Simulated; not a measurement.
**Molecular dynamics, with input and output: CH$_{5}$FOSi (part 1 of 2)**

System: CH$_{5}$FOSi.
Method: RKS revPBE-d3bjatm/def2-SVP.

The geometry comes from this level: PBE0-D4/def2-TZVP. Figures and captions count atoms from 1; the log counts them from 0 in places.

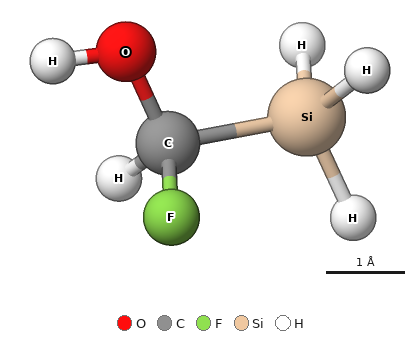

Fig. 1: The structure as given in the input (ball-and-stick view, seen at a tilt). Bond lengths as drawn: C–F 1.40 Å, C–H 1.10 Å, C–O 1.38 Å, C–Si 1.91 Å, H–O 0.96 Å and H–Si 1.48 Å.

### The input
```yaml
crystal:
  periodic: [false, false, false]
  atoms:
    - {symbol: O, position_ang: [-0.153216, 1.193898, -1.092796]}
    - {symbol: C, position_ang: [0.495821, 0.121629, -0.521803]}
    - {symbol: F, position_ang: [0.598867, -0.922013, -1.445839]}
    - {symbol: Si, position_ang: [-0.517765, -0.487793, 0.981243]}
    - {symbol: H, position_ang: [0.415377, 1.600530, -1.755403]}
    - {symbol: H, position_ang: [1.533474, 0.367851, -0.256497]}
    - {symbol: H, position_ang: [-1.895363, -0.802861, 0.534733]}
    - {symbol: H, position_ang: [0.144393, -1.698613, 1.527444]}
    - {symbol: H, position_ang: [-0.533189, 0.581072, 2.011818]}
basis:
  gaussian: {orbitals: def2-SVP}
hamiltonian: {xc: {name: revPBE}, dispersion: d3bjatm}
md: {timestep: 1 fs, n_steps: 50, ensemble: nve, temperature: 700, initial_velocities: maxwell_boltzmann, seed: 875}
```

Machine: 2 threads of Arm Neoverse V1, 23 GiB of memory available, shared host.

Launched with:
```bash
dft run in.yaml --threads 2 --pin off --events-out ev --progress --plain --max-ram 4352MiB
```

### Output
```
Functional definition: revPBE
  name "revPBE"
  cite "Zhang & Yang, Phys. Rev. Lett. 80, 890 (1998) doi:10.1103/PhysRevLett.80.890"
  cite "Perdew, Burke & Ernzerhof, Phys. Rev. Lett. 77, 3865 (1996) doi:10.1103/PhysRevLett.77.3865"
  parameter kappa = 1.245
  parameter beta = 0.06672455060314922
  exchange = pbe_x(kappa = kappa, mu = beta*pi^2/3)
  correlation = pbe_c(beta = beta)
935 factors; their error is unknown
mean field evaluation 1: about -13744.9331 eV, gradient 4.5e1 eV
mean field evaluation 2: about -13738.8507 eV, gradient 7.3e1 eV
mean field evaluation 4: about -13748.8354 eV, gradient 4.4e0 eV
mean field evaluation 8: about -13748.8042 eV, gradient 1.7e-1 eV
mean field -13748.80429353 eV, -505.2592385131 hartree, gradient 4.7e-5 eV, S^2 0.000000; 0 other end points of the search recorded, 0 dependent functions left out
the calculation of the forces begins
reference -13748.80433145 eV, -505.2592399066 hartree; 21, 21 occupied and 64, 64 virtual orbitals, 935 factors
md step     0: t =     0.00 fs  T =   700.0 K  F+E_penalty+E_count = -13749.17575300 eV  E_kin = 0.633374 eV  conserved = -13748.54237900 eV  (24 SCF iters)
these checks for a lower state are left out or cut short: starts, cluster_reference, orbital_swaps, neighbouring_geometries, increment
935 factors; their error is unknown
mean field evaluation 16: about -13748.8341 eV, gradient 2.6e0 eV
mean field -13748.78570708 eV, -505.2585554737 hartree, gradient 1.8e-5 eV, S^2 0.000000; 0 other end points of the search recorded, 0 dependent functions left out
the calculation of the forces begins
reference -13748.78574540 eV, -505.2585568817 hartree; 21, 21 occupied and 64, 64 virtual orbitals, 935 factors
md step     1: t =     1.00 fs  T =   679.2 K  F+E_penalty+E_count = -13749.15551673 eV  E_kin = 0.614566 eV  conserved = -13748.54095044 eV  (28 SCF iters, 3 dispersion substeps)
[... from here on the SCF iterations and repeated set-up lines of each step are left out, up to the last step ...]
md step     2: t =     2.00 fs  T =   586.5 K  F+E_penalty+E_count = -13749.06806100 eV  E_kin = 0.530666 eV  conserved = -13748.53739503 eV  (28 SCF iters, 3 dispersion substeps)
md step     3: t =     3.00 fs  T =   474.4 K  F+E_penalty+E_count = -13748.96442418 eV  E_kin = 0.429214 eV  conserved = -13748.53521002 eV  (28 SCF iters, 3 dispersion substeps)
md step     4: t =     4.00 fs  T =   380.0 K  F+E_penalty+E_count = -13748.87866819 eV  E_kin = 0.343838 eV  conserved = -13748.53483002 eV  (29 SCF iters, 3 dispersion substeps)
md step     5: t =     5.00 fs  T =   311.8 K  F+E_penalty+E_count = -13748.81730796 eV  E_kin = 0.282141 eV  conserved = -13748.53516694 eV  (29 SCF iters, 3 dispersion substeps)
md step     6: t =     6.00 fs  T =   267.4 K  F+E_penalty+E_count = -13748.77652407 eV  E_kin = 0.241983 eV  conserved = -13748.53454134 eV  (28 SCF iters, 3 dispersion substeps)
md step     7: t =     7.00 fs  T =   258.9 K  F+E_penalty+E_count = -13748.76732323 eV  E_kin = 0.234247 eV  conserved = -13748.53307610 eV  (28 SCF iters, 3 dispersion substeps)
md step     8: t =     8.00 fs  T =   303.2 K  F+E_penalty+E_count = -13748.80912149 eV  E_kin = 0.274375 eV  conserved = -13748.53474648 eV  (28 SCF iters, 3 dispersion substeps)
md step     9: t =     9.00 fs  T =   372.0 K  F+E_penalty+E_count = -13748.87605478 eV  E_kin = 0.336560 eV  conserved = -13748.53949501 eV  (29 SCF iters, 3 dispersion substeps)
md step    10: t =    10.00 fs  T =   396.7 K  F+E_penalty+E_count = -13748.90069575 eV  E_kin = 0.358930 eV  conserved = -13748.54176568 eV  (29 SCF iters, 3 dispersion substeps)
md step    11: t =    11.00 fs  T =   346.5 K  F+E_penalty+E_count = -13748.85252027 eV  E_kin = 0.313504 eV  conserved = -13748.53901582 eV  (29 SCF iters, 3 dispersion substeps)
md step    12: t =    12.00 fs  T =   269.7 K  F+E_penalty+E_count = -13748.77733350 eV  E_kin = 0.244004 eV  conserved = -13748.53332964 eV  (29 SCF iters, 3 dispersion substeps)
md step    13: t =    13.00 fs  T =   254.2 K  F+E_penalty+E_count = -13748.76097914 eV  E_kin = 0.230040 eV  conserved = -13748.53093879 eV  (29 SCF iters, 3 dispersion substeps)
md step    14: t =    14.00 fs  T =   333.3 K  F+E_penalty+E_count = -13748.83696276 eV  E_kin = 0.301544 eV  conserved = -13748.53541870 eV  (29 SCF iters, 3 dispersion substeps)
md step    15: t =    15.00 fs  T =   441.9 K  F+E_penalty+E_count = -13748.94059846 eV  E_kin = 0.399868 eV  conserved = -13748.54073011 eV  (29 SCF iters, 3 dispersion substeps)
md step    16: t =    16.00 fs  T =   499.6 K  F+E_penalty+E_count = -13748.99283711 eV  E_kin = 0.452018 eV  conserved = -13748.54081939 eV  (26 SCF iters, 3 dispersion substeps)
md step    17: t =    17.00 fs  T =   491.6 K  F+E_penalty+E_count = -13748.98380626 eV  E_kin = 0.444815 eV  conserved = -13748.53899092 eV  (30 SCF iters, 3 dispersion substeps)
md step    18: t =    18.00 fs  T =   438.6 K  F+E_penalty+E_count = -13748.93504916 eV  E_kin = 0.396886 eV  conserved = -13748.53816273 eV  (29 SCF iters, 3 dispersion substeps)
md step    19: t =    19.00 fs  T =   357.7 K  F+E_penalty+E_count = -13748.85999916 eV  E_kin = 0.323690 eV  conserved = -13748.53630872 eV  (28 SCF iters, 3 dispersion substeps)
md step    20: t =    20.00 fs  T =   278.1 K  F+E_penalty+E_count = -13748.78560264 eV  E_kin = 0.251616 eV  conserved = -13748.53398639 eV  (29 SCF iters, 3 dispersion substeps)
md step    21: t =    21.00 fs  T =   234.9 K  F+E_penalty+E_count = -13748.74577661 eV  E_kin = 0.212527 eV  conserved = -13748.53324955 eV  (30 SCF iters, 3 dispersion substeps)
md step    22: t =    22.00 fs  T =   240.3 K  F+E_penalty+E_count = -13748.75197995 eV  E_kin = 0.217470 eV  conserved = -13748.53450992 eV  (30 SCF iters, 3 dispersion substeps)
md step    23: t =    23.00 fs  T =   275.6 K  F+E_penalty+E_count = -13748.78595307 eV  E_kin = 0.249385 eV  conserved = -13748.53656797 eV  (29 SCF iters, 3 dispersion substeps)
md step    24: t =    24.00 fs  T =   309.6 K  F+E_penalty+E_count = -13748.81790148 eV  E_kin = 0.280160 eV  conserved = -13748.53774128 eV  (28 SCF iters, 3 dispersion substeps)
md step    25: t =    25.00 fs  T =   324.0 K  F+E_penalty+E_count = -13748.83126426 eV  E_kin = 0.293159 eV  conserved = -13748.53810559 eV  (29 SCF iters, 3 dispersion substeps)
md step    26: t =    26.00 fs  T =   311.1 K  F+E_penalty+E_count = -13748.82089234 eV  E_kin = 0.281479 eV  conserved = -13748.53941323 eV  (29 SCF iters, 3 dispersion substeps)
md step    27: t =    27.00 fs  T =   259.1 K  F+E_penalty+E_count = -13748.77329469 eV  E_kin = 0.234466 eV  conserved = -13748.53882852 eV  (28 SCF iters, 3 dispersion substeps)
md step    28: t =    28.00 fs  T =   187.9 K  F+E_penalty+E_count = -13748.70391236 eV  E_kin = 0.170005 eV  conserved = -13748.53390748 eV  (28 SCF iters, 3 dispersion substeps)
md step    29: t =    29.00 fs  T =   168.9 K  F+E_penalty+E_count = -13748.68361872 eV  E_kin = 0.152788 eV  conserved = -13748.53083094 eV  (29 SCF iters, 3 dispersion substeps)
md step    30: t =    30.00 fs  T =   246.1 K  F+E_penalty+E_count = -13748.75641737 eV  E_kin = 0.222646 eV  conserved = -13748.53377166 eV  (28 SCF iters, 3 dispersion substeps)
md step    31: t =    31.00 fs  T =   377.0 K  F+E_penalty+E_count = -13748.88002883 eV  E_kin = 0.341144 eV  conserved = -13748.53888444 eV  (28 SCF iters, 3 dispersion substeps)
md step    32: t =    32.00 fs  T =   478.7 K  F+E_penalty+E_count = -13748.97497401 eV  E_kin = 0.433169 eV  conserved = -13748.54180462 eV  (29 SCF iters, 3 dispersion substeps)
md step    33: t =    33.00 fs  T =   499.8 K  F+E_penalty+E_count = -13748.99285101 eV  E_kin = 0.452189 eV  conserved = -13748.54066199 eV  (28 SCF iters, 3 dispersion substeps)
md step    34: t =    34.00 fs  T =   456.0 K  F+E_penalty+E_count = -13748.94913912 eV  E_kin = 0.412637 eV  conserved = -13748.53650187 eV  (28 SCF iters, 3 dispersion substeps)
md step    35: t =    35.00 fs  T =   408.2 K  F+E_penalty+E_count = -13748.90371300 eV  E_kin = 0.369381 eV  conserved = -13748.53433209 eV  (25 SCF iters, 3 dispersion substeps)
md step    36: t =    36.00 fs  T =   391.7 K  F+E_penalty+E_count = -13748.88976088 eV  E_kin = 0.354463 eV  conserved = -13748.53529791 eV  (28 SCF iters, 3 dispersion substeps)
md step    37: t =    37.00 fs  T =   397.5 K  F+E_penalty+E_count = -13748.89566068 eV  E_kin = 0.359648 eV  conserved = -13748.53601290 eV  (28 SCF iters, 3 dispersion substeps)
md step    38: t =    38.00 fs  T =   413.2 K  F+E_penalty+E_count = -13748.90986849 eV  E_kin = 0.373914 eV  conserved = -13748.53595451 eV  (29 SCF iters, 3 dispersion substeps)
md step    39: t =    39.00 fs  T =   436.8 K  F+E_penalty+E_count = -13748.93189401 eV  E_kin = 0.395249 eV  conserved = -13748.53664543 eV  (29 SCF iters, 3 dispersion substeps)
md step    40: t =    40.00 fs  T =   455.0 K  F+E_penalty+E_count = -13748.95060030 eV  E_kin = 0.411676 eV  conserved = -13748.53892474 eV  (29 SCF iters, 3 dispersion substeps)
md step    41: t =    41.00 fs  T =   432.7 K  F+E_penalty+E_count = -13748.93281889 eV  E_kin = 0.391497 eV  conserved = -13748.54132235 eV  (29 SCF iters, 3 dispersion substeps)
md step    42: t =    42.00 fs  T =   341.1 K  F+E_penalty+E_count = -13748.84860163 eV  E_kin = 0.308645 eV  conserved = -13748.53995661 eV  (29 SCF iters, 3 dispersion substeps)
md step    43: t =    43.00 fs  T =   212.5 K  F+E_penalty+E_count = -13748.72632709 eV  E_kin = 0.192314 eV  conserved = -13748.53401334 eV  (29 SCF iters, 3 dispersion substeps)
md step    44: t =    44.00 fs  T =   137.9 K  F+E_penalty+E_count = -13748.65539846 eV  E_kin = 0.124791 eV  conserved = -13748.53060761 eV  (28 SCF iters, 3 dispersion substeps)
md step    45: t =    45.00 fs  T =   168.5 K  F+E_penalty+E_count = -13748.68613035 eV  E_kin = 0.152485 eV  conserved = -13748.53364516 eV  (28 SCF iters, 3 dispersion substeps)
md step    46: t =    46.00 fs  T =   263.9 K  F+E_penalty+E_count = -13748.77653653 eV  E_kin = 0.238797 eV  conserved = -13748.53773971 eV  (29 SCF iters, 3 dispersion substeps)
md step    47: t =    47.00 fs  T =   359.1 K  F+E_penalty+E_count = -13748.86381741 eV  E_kin = 0.324916 eV  conserved = -13748.53890119 eV  (28 SCF iters, 3 dispersion substeps)
md step    48: t =    48.00 fs  T =   425.3 K  F+E_penalty+E_count = -13748.92341140 eV  E_kin = 0.384824 eV  conserved = -13748.53858747 eV  (29 SCF iters, 3 dispersion substeps)
md step    49: t =    49.00 fs  T =   458.5 K  F+E_penalty+E_count = -13748.95357541 eV  E_kin = 0.414869 eV  conserved = -13748.53870686 eV  (28 SCF iters, 3 dispersion substeps)
these checks for a lower state are left out or cut short: starts, cluster_reference, orbital_swaps, neighbouring_geometries, increment
935 factors; their error is unknown
mean field -13748.58539400 eV, -505.2511941035 hartree, gradient 2.1e-5 eV, S^2 0.000000; 0 other end points of the search recorded, 0 dependent functions left out
the calculation of the forces begins
reference -13748.58543198 eV, -505.2511954994 hartree; 21, 21 occupied and 64, 64 virtual orbitals, 935 factors
935 factors; their error is unknown
mean field evaluation 416: about -13748.5854 eV, gradient 5.5e-5 eV
mean field -13748.58539400 eV, -505.2511941035 hartree, gradient 2.1e-5 eV, S^2 0.000000; 1 other end points of the search recorded, 0 dependent functions left out
the calculation of the forces begins
reference -13748.58543198 eV, -505.2511954994 hartree; 21, 21 occupied and 64, 64 virtual orbitals, 935 factors
md step    50: t =    50.00 fs  T =   454.5 K  F+E_penalty+E_count = -13748.94980882 eV  E_kin = 0.411209 eV  conserved = -13748.53859977 eV  (25 SCF iters, 3 dispersion substeps)
```

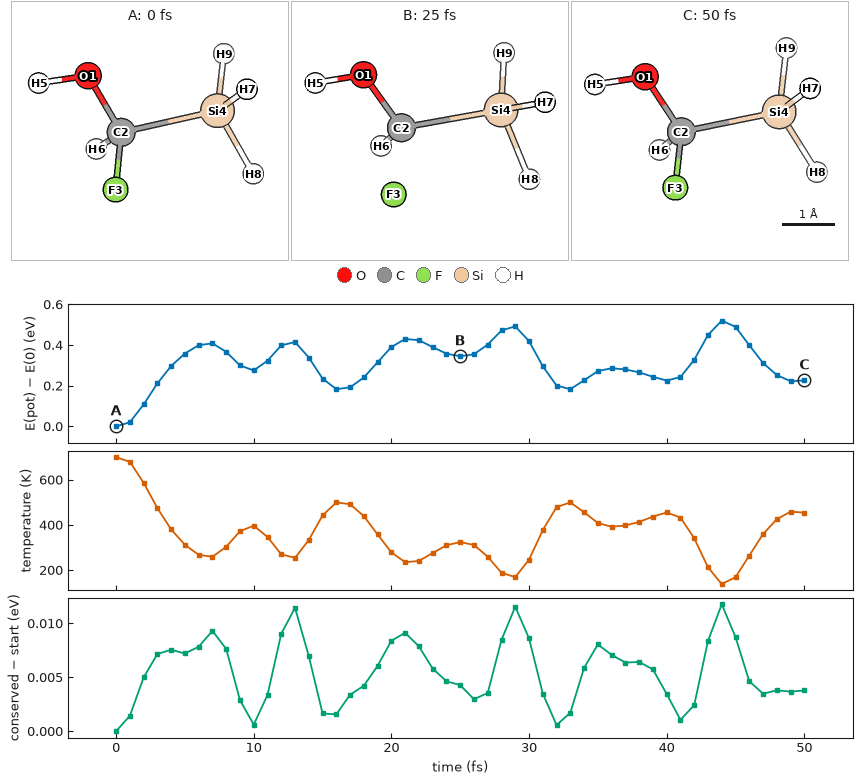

Fig. 2: Frames of the molecular dynamics (ball-and-stick, seen at a tilt) above the curves, on which the letters mark them. The trajectory kept here has 51 frames over 50 fs. The temperature starts at 700 K, ranges from 138 to 700 K and averages 349 K over the second half. The potential energy ends 0.226 eV above its first value. The conserved quantity stays within 0.012 eV. After an unweighted best fit of the last frame on the first, the root-mean-square displacement is 0.12 Å, and H8 has moved furthest (0.26 Å).

```
Total energy: -13748.94984680 eV, -505.2645874970 hartree
Atom 0 at    -0.120140     1.205629    -1.150334 Å, force    -0.177509     0.472783     0.556673 eV/Å
Atom 1 at     0.489575     0.127623    -0.516458 Å, force     0.169933     0.416068    -0.144115 eV/Å
Atom 2 at     0.577046    -0.891725    -1.447535 Å, force     0.278404    -1.197938    -0.494746 eV/Å
Atom 3 at    -0.521711    -0.520594     0.999454 Å, force     0.099990     0.074673     1.139161 eV/Å
Atom 4 at     0.505859     1.630146    -1.775000 Å, force    -0.008107    -0.246424     0.200972 eV/Å
Atom 5 at     1.542493     0.327631    -0.186757 Å, force    -0.004263     0.220107    -0.051850 eV/Å
Atom 6 at    -1.946873    -0.821747     0.564575 Å, force     0.411122    -0.388572     0.057138 eV/Å
Atom 7 at     0.322438    -1.618838     1.835057 Å, force    -0.908885     0.762762    -1.079937 eV/Å
Atom 8 at    -0.688542     0.616209     1.998336 Å, force     0.139313    -0.113459    -0.183296 eV/Å
Dipole moment:     0.276166     0.193127    -0.000359 e Å
```

### Trajectory as extended XYZ (Å, eV, eV/Å), 23 of the 51 frames kept, from step=0 to step=50
```
9
Properties=species:S:1:pos:R:3:forces:R:3 step=0 time_fs=0.0 energy=-13749.17575 temperature=700.0
O    -0.1532    1.1939   -1.0928   -0.8392   0.2964   0.3729
C     0.4958    0.1216   -0.5218   -0.1141   0.0681  -0.1136
F     0.5989   -0.9220   -1.4458    0.0512  -0.6548  -0.3669
Si   -0.5178   -0.4878    0.9812    0.0211   0.0397  -0.0066
H     0.4154    1.6005   -1.7554    0.4528   0.2416  -0.4486
H     1.5335    0.3679   -0.2565    0.6348   0.1455   0.2626
H    -1.8954   -0.8029    0.5347   -0.3053  -0.0845  -0.0907
H     0.1444   -1.6986    1.5274    0.1271  -0.2795   0.1319
H    -0.5332    0.5811    2.0118   -0.0284   0.2276   0.2589
9
Properties=species:S:1:pos:R:3:forces:R:3 step=2 time_fs=2.0 energy=-13749.06806 temperature=586.5
O    -0.1531    1.2033   -1.0935    0.4405   0.7197  -0.8895
C     0.4905    0.1042   -0.5423   -0.5854   0.7201   0.6215
F     0.6055   -0.9193   -1.4435   -0.0552  -1.1371  -0.9506
Si   -0.5236   -0.4854    0.9852    0.5882  -0.9258   0.6203
H     0.4638    1.6115   -1.7701   -0.6888  -0.4019   0.6951
H     1.5143    0.3443   -0.2613    0.9615   0.2864   0.4079
H    -1.9359   -0.7804    0.5669    0.0797  -0.1759   0.0020
H     0.2826   -1.7366    1.5504   -0.8057   0.8466  -0.4349
H    -0.5619    0.5481    2.0773    0.0652   0.0678  -0.0719
9
Properties=species:S:1:pos:R:3:forces:R:3 step=5 time_fs=5.0 energy=-13748.81731 temperature=311.8
O    -0.1510    1.2202   -1.0984    0.4588  -0.0916  -0.5320
C     0.4799    0.0834   -0.5683    0.3805   1.9471   2.0271
F     0.6152   -0.9197   -1.4439   -0.1604  -1.6040  -1.6045
Si   -0.5307   -0.4842    0.9928    0.7902  -1.1124   0.9684
H     0.4886    1.6024   -1.7463   -0.4125  -0.0098   0.2026
H     1.5404    0.3269   -0.2431   -0.3477   0.0638   0.0339
H    -1.9871   -0.7598    0.6159    0.5125  -0.2582   0.0591
H     0.4276   -1.7312    1.5524   -1.4072   1.1705  -0.6267
H    -0.5992    0.5018    2.1663    0.1858  -0.1053  -0.5280
```

Timing: the run behind this (9 atoms in its input) took 63 s of wall time on 2 threads of Arm Neoverse V1. The machine was shared, and the program was a development build.
